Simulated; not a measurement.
# C₄H₉N: a spread of methods and bases, part 2 of 2

Gaussian basis; the settings change from run to run. Earlier steps stand in the parts before.

## Step 7: RPA/cc-pVTZ

Set apart from the defaults: atoms shaken by 0.03 Å.

The input, in.yaml:

```yaml
crystal:
  periodic: [false, false, false]
  atoms:
    - {symbol: N, position_ang: [-1.178447, 0.375378, 1.508797]}
    - {symbol: C, position_ang: [-0.620986, -0.214032, 0.262066]}
    - {symbol: C, position_ang: [0.855625, -0.586872, 0.396627]}
    - {symbol: C, position_ang: [1.026419, -0.126453, -1.020203]}
    - {symbol: C, position_ang: [-0.181475, 0.756407, -0.829558]}
    - {symbol: H, position_ang: [-2.146820, 0.722284, 1.194410]}
    - {symbol: H, position_ang: [-1.360603, -0.247284, 2.137781]}
    - {symbol: H, position_ang: [-1.163722, -1.063452, -0.195684]}
    - {symbol: H, position_ang: [1.173563, -1.645602, 0.628189]}
    - {symbol: H, position_ang: [1.402828, -0.025984, 1.121064]}
    - {symbol: H, position_ang: [0.984844, -0.875035, -1.783914]}
    - {symbol: H, position_ang: [2.042410, 0.422413, -1.205855]}
    - {symbol: H, position_ang: [-0.847843, 0.790787, -1.711685]}
    - {symbol: H, position_ang: [0.066171, 1.677965, -0.411236]}
basis:
  gaussian: {orbitals: cc-pVTZ}
hamiltonian: {xc: {name: HF}}
correlation: {method: rpa}
```

The run is started by

```
> dft run in.yaml --threads 4 --pin off --events-out ev --progress --plain --max-ram 10444MiB
```

Log:

```text
Functional definition: HF
  name "HF"
  cite "Fock, Z. Phys. 61, 126 (1930) doi:10.1007/BF01340294"
  parent pbe
  exchange = exact_x
  correlation = 0
1547 factors; integrals over basis functions are off by at most 9.8e-4 eV
mean field evaluation 1: about -5741.3857 eV, gradient 4.2e1 eV
mean field evaluation 2: about -5741.6611 eV, gradient 4.2e1 eV
mean field evaluation 4: about -5746.0282 eV, gradient 4.3e0 eV
mean field evaluation 8: about -5746.0914 eV, gradient 2.5e-1 eV
mean field -5746.09166205 eV, -211.1649737394 hartree, gradient 2.3e-6 eV, S^2 0.000000; 0 other end points of the search recorded, 0 dependent functions left out
5 core orbitals not correlated: weight in the atoms' cores, before any rotation towards them, 1.000 or more for the frozen orbitals, at most 0.000 for the correlated occupied ones
reference -5746.09166205 eV, -211.1649737394 hartree; 15, 15 occupied and 256, 256 virtual orbitals, 1547 factors
Total energy: -5775.87461174 eV, -212.2594769531 hartree
```

It took 4.1 s on 4 threads of Arm Neoverse V1, shared host; peak memory 0.74 GiB.

## Step 8: wB97/def2-SVPD

Options: coordinates scaled by 1.25.

The input, in.yaml:

```yaml
crystal:
  periodic: [false, false, false]
  atoms:
    - {symbol: N, position_ang: [-1.512749, 0.475369, 1.800209]}
    - {symbol: C, position_ang: [-0.746237, -0.275636, 0.345247]}
    - {symbol: C, position_ang: [1.102433, -0.776716, 0.500471]}
    - {symbol: C, position_ang: [1.368327, -0.121702, -1.290544]}
    - {symbol: C, position_ang: [-0.242724, 0.911479, -1.079517]}
    - {symbol: H, position_ang: [-2.674123, 0.897626, 1.519134]}
    - {symbol: H, position_ang: [-1.652503, -0.385497, 2.719703]}
    - {symbol: H, position_ang: [-1.458852, -1.331840, -0.176600]}
    - {symbol: H, position_ang: [1.399513, -2.080841, 0.769833]}
    - {symbol: H, position_ang: [1.716745, 0.027208, 1.417717]}
    - {symbol: H, position_ang: [1.217375, -1.110859, -2.218930]}
    - {symbol: H, position_ang: [2.523731, 0.550385, -1.556109]}
    - {symbol: H, position_ang: [-1.083619, 1.035536, -2.146786]}
    - {symbol: H, position_ang: [0.026310, 2.148741, -0.567833]}
basis:
  gaussian: {orbitals: def2-SVPD}
hamiltonian: {xc: {name: wB97}}
output: {forces: true}
```

Same command.

Log, cut to the lines that bear on the results:

```text
Functional definition: wB97
  name "wB97"
  cite "Chai & Head-Gordon, J. Chem. Phys. 128, 084106 (2008) doi:10.1063/1.2834918"
  cite "Becke, J. Chem. Phys. 107, 8554 (1997) doi:10.1063/1.475007"
[...]
  # The coefficients of nought are those of the uniform gas.
[...]
      + integral(e_c_pw_opposite_spin*poly(b97_u_opposite, 1, cos1, cos2, cos3, cos4))
1427 factors; their error is unknown
724 factors; integrals over basis functions are off by at most 8.3e-6 eV
[...]
mean field -5765.90626896 eV, -211.8931471125 hartree, gradient 5.3e-5 eV, S^2 0.000000; 0 other end points of the search recorded, 0 dependent functions left out
[...]
reference -5765.90625532 eV, -211.8931466115 hartree; 20, 20 occupied and 152, 152 virtual orbitals, 1427 factors
Total energy: -5765.90625532 eV, -211.8931466115 hartree
[...]
Atom 4 at    -0.242724     0.911479    -1.079517 Å, force     0.675025    -0.359176     1.215800 eV/Å
Atom 5 at    -2.674123     0.897626     1.519134 Å, force     4.816181    -2.297774     0.934534 eV/Å
Atom 6 at    -1.652503    -0.385497     2.719703 Å, force     0.369859     3.286679    -4.290651 eV/Å
Atom 7 at    -1.458852    -1.331840    -0.176600 Å, force     2.352644     3.604576     1.848504 eV/Å
Atom 8 at     1.399513    -2.080841     0.769833 Å, force    -1.158707     4.466510    -1.078756 eV/Å
Atom 9 at     1.716745     0.027208     1.417717 Å, force    -2.142286    -2.705696    -3.223153 eV/Å
Atom 10 at     1.217375    -1.110859    -2.218930 Å, force     0.415009     3.382434     3.260760 eV/Å
Atom 11 at     2.523731     0.550385    -1.556109 Å, force    -4.057020    -2.211459     1.091130 eV/Å
Atom 12 at    -1.083619     1.035536    -2.146786 Å, force     2.902984    -0.630979     3.691965 eV/Å
Atom 13 at     0.026310     2.148741    -0.567833 Å, force    -0.861582    -4.313003    -1.718857 eV/Å
Dipole moment:    -0.098261    -0.188736    -0.118122 e Å
```

Wall time 4.7 s (4 threads of Arm Neoverse V1, shared host); peak memory 0.38 GiB.

Largest force 5.417 eV/Å, dipole 1.17 D.

## Step 9: B2PLYP/def2-SVPD

Set apart from the defaults: the search for lower states set to off.

The input, in.yaml:

```yaml
crystal:
  periodic: [false, false, false]
  atoms:
    - {symbol: N, position_ang: [-1.210199, 0.380295, 1.440167]}
    - {symbol: C, position_ang: [-0.596989, -0.220509, 0.276198]}
    - {symbol: C, position_ang: [0.881946, -0.621373, 0.400377]}
    - {symbol: C, position_ang: [1.094662, -0.097361, -1.032435]}
    - {symbol: C, position_ang: [-0.194180, 0.729183, -0.863613]}
    - {symbol: H, position_ang: [-2.139298, 0.718100, 1.215307]}
    - {symbol: H, position_ang: [-1.322002, -0.308398, 2.175762]}
    - {symbol: H, position_ang: [-1.167082, -1.065472, -0.141280]}
    - {symbol: H, position_ang: [1.119610, -1.664673, 0.615867]}
    - {symbol: H, position_ang: [1.373396, 0.021766, 1.134174]}
    - {symbol: H, position_ang: [0.973900, -0.888687, -1.775144]}
    - {symbol: H, position_ang: [2.018985, 0.440308, -1.244887]}
    - {symbol: H, position_ang: [-0.866895, 0.828429, -1.717428]}
    - {symbol: H, position_ang: [0.021048, 1.718993, -0.454266]}
basis:
  gaussian: {orbitals: def2-SVPD}
hamiltonian: {xc: {name: B2PLYP}}
scf: {lower_state_search: off}
output: {forces: true}
```

Launched as before.

Log, cut to the lines that bear on the results:

```text
Functional definition: B2PLYP
  name "B2PLYP"
  cite "Grimme, J. Chem. Phys. 124, 034108 (2006) doi:10.1063/1.2148954"
  cite "Becke, Phys. Rev. A 38, 3098 (1988) doi:10.1103/PhysRevA.38.3098"
  cite "Lee, Yang & Parr, Phys. Rev. B 37, 785 (1988) doi:10.1103/PhysRevB.37.785"
[...]
1713 factors; integrals over basis functions are off by at most 9.3e-4 eV
[...]
mean field -5766.94431718 eV, -211.9312946810 hartree, gradient 4.4e-6 eV, S^2 0.000000; 0 other end points of the search recorded, 0 dependent functions left out
5 core orbitals not correlated: weight in the atoms' cores, before any rotation towards them, 1.000 or more for the frozen orbitals, at most 0.000 for the correlated occupied ones
reference -5766.94449410 eV, -211.9313011829 hartree; 15, 15 occupied and 152, 152 virtual orbitals, 1713 factors
second order -25.45761750 eV of doubles, -0.00000000 eV of singles
[...]
Atom 5 at    -2.139298     0.718100     1.215307 Å, force    -0.168414     0.110504     0.019985 eV/Å
Atom 6 at    -1.322002    -0.308398     2.175762 Å, force    -0.024993    -0.069544     0.188449 eV/Å
Atom 7 at    -1.167082    -1.065472    -0.141280 Å, force    -0.108187    -0.119002    -0.035026 eV/Å
Atom 8 at     1.119610    -1.664673     0.615867 Å, force     0.041455    -0.204785     0.043223 eV/Å
Atom 9 at     1.373396     0.021766     1.134174 Å, force     0.091349     0.104742     0.133821 eV/Å
Atom 10 at     0.973900    -0.888687    -1.775144 Å, force    -0.021376    -0.149565    -0.141623 eV/Å
Atom 11 at     2.018985     0.440308    -1.244887 Å, force     0.181620     0.102881    -0.044701 eV/Å
Atom 12 at    -0.866895     0.828429    -1.717428 Å, force    -0.135163     0.016871    -0.164225 eV/Å
Atom 13 at     0.021048     1.718993    -0.454266 Å, force     0.032158     0.179048     0.064252 eV/Å
Dipole moment:    -0.167755    -0.189859    -0.060168 e Å
Checks for a lower state left out: starts, cluster_reference, orbital_swaps, neighbouring_geometries, increment
```

It took 8.5 s on 4 threads of Arm Neoverse V1, shared host; peak memory 0.66 GiB.

Largest force 0.213 eV/Å, dipole 1.25 D.

## Step 10: The runs in one table

| level | charge | multiplicity | geometry | functions | energy (eV) | time |
| --- | --- | --- | --- | --- | --- | --- |
| B2GP-PLYP/cc-pVDZ | 0 | 1 | relaxed, point charge | 115 | -5776.193 | 1.7 s |
| B2PLYP/def2-TZVPD | 0 | 3 | shaken | 266 | -5774.700 | 40 s |
| SVWN5/aug-cc-pVDZ | 0 | 1 | relaxed | 196 | -5732.026 | 7.5 s |
| RPBE/def2-mTZVP | 0 | 1 | relaxed | 122 | -5787.210 | 1.1 s |
| wB97X/def2-TZVP | 0 | 1 | relaxed | 209 | -5784.801 | 6.5 s |
| RPA/cc-pVTZ | 0 | 1 | shaken | 276 | -5775.875 | 4.1 s |
| wB97/def2-SVPD | 0 | 1 | scaled | 172 | -5765.906 | 4.7 s |
| B2PLYP/def2-SVPD | 0 | 1 | relaxed | 172 | -5773.818 | 8.5 s |

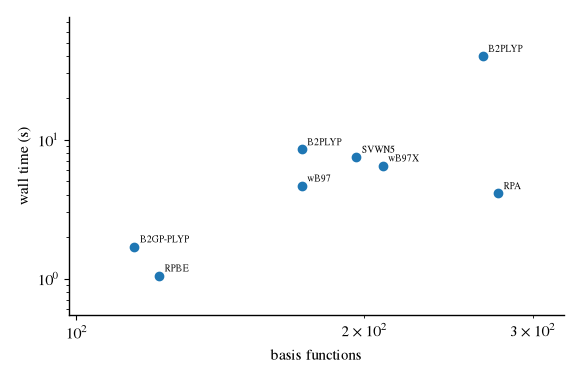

Wall time against the number of basis functions (shared host).

## Step 11: Summary of results

This closing draws on all 2 parts.

```
                                         quantity                    value
                                             runs                        8
                                         quickest   RPBE/def2-mTZVP, 1.1 s
                                          slowest  B2PLYP/def2-TZVPD, 40 s
spread of total energies, same state and geometry                  55.2 eV
                  dipole, same state and geometry           1.24 to 1.25 D
```

**Reading.** Run time spans a factor of 38, from RPBE/def2-mTZVP to B2PLYP/def2-TZVPD. The jobs differ in tasks and options as well as level. The totals spread over 55 eV; they can't be compared across methods or bases. At the PBE0-D4/def2-TZVP geometry and in the same state, runs without warnings or point charges leave forces up to 0.79 eV/Å (SVWN5/aug-cc-pVDZ), against 5.4 eV/Å where the atoms were moved.
